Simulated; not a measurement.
NbC (Fm-3m): the Drude term of Re ε in the infrared

Re ε of NbC (Fm-3m) at low photon energies is read from one computed spectrum; the carriers' damping was typed as γ = 0.03 eV.

It takes space group Fm-3m (No. 225, cubic). The conventional cell has a = 4.469 Å, b = 4.469 Å, c = 4.469 Å, α = 90.00°, β = 90.00°, γ = 90.00°. Around Nb on site a lie 6 C at 2.23 Å. C on site b has 6 Nb at 2.23 Å as nearest neighbours.

Method: PBE, independent particles, k-mesh 14×14×14 with interpolation inside its cells, Gaussian parameter 0.1 eV.

Launch of the response step: `dft run input.yaml --threads 4 --pin off --max-ram 8192MiB --backend cpu --events-out ev --progress --plain --runs-dir out`. The run took 8 s, on 4 threads of Intel(R) Xeon(R) Platinum 8488C (Sapphire Rapids) (shared host).

```
photon energy E (eV)  wavelength (µm)    Re ε
                0.25             4.96  -849.4
                0.30             4.13  -582.7
                0.35             3.54  -421.0
                0.40             3.10       ?
                0.50             2.48  -193.5
                0.60             2.07  -130.2
                0.70             1.77   -95.0
```

A Drude term over a constant background gives Re ε = ε_b − ωp²/(E² + γ²), linear in 1/(E² + γ²).

Working, on the rows shown:

| x = 1/(E² + γ²) (eV⁻²) | y = Re ε |
| --- | --- |
| 15.7729 | -849.4 |
| 11.0011 | -582.7 |
| 8.10373 | -421 |
| 3.98565 | -193.5 |
| 2.77085 | -130.2 |
| 2.03707 | -95 |

Means: x̄ = 7.2785, ȳ = -378.63. Σ(x − x̄)(y − ȳ) = -8010, Σ(x − x̄)² = 145.3. Slope = -8010 / 145.3 = -55.11; intercept = ȳ − slope · x̄ = 22.518. The line misses the rows shown by at most 5.2.

**Question.** Predict the last column of the withheld row from the fit.

**Answer.** At x = 6.215 the line gives y = -320.02. The run gave -315.9, so the interpolation is off by 4.1, 0.5 % of the range in the table.

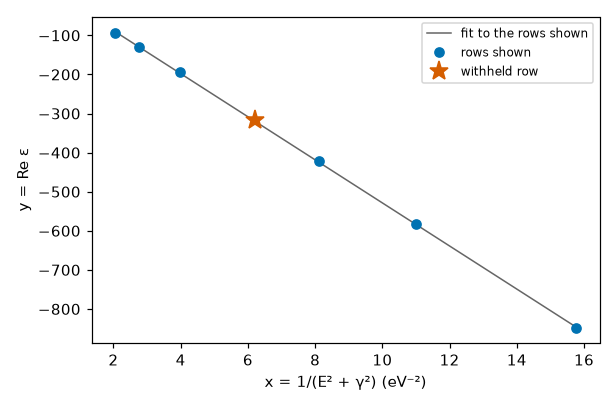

Refitted with all rows, the slope is -55.14 and the intercept 23.289. These give ωp = √(−slope) = 7.43 eV, against 7.49 eV from the program's Fermi-surface sum, and an intercept of 23.3. Taking the program's Drude term off the rows leaves 36 at the lowest energy and 19 at the highest, so the background isn't constant: interband transitions lie in or near the window, and neither fitted number can be trusted. The values come from a sum over the points of one k-mesh and carry its error, which is largest for Fermi-surface quantities. Spin-orbit coupling is left out.

[Logs are printed without paths, hosts, clocks, repeated set-up lines and the standing remarks that a program may print on its own settings, such as how far it seeks lower states.]
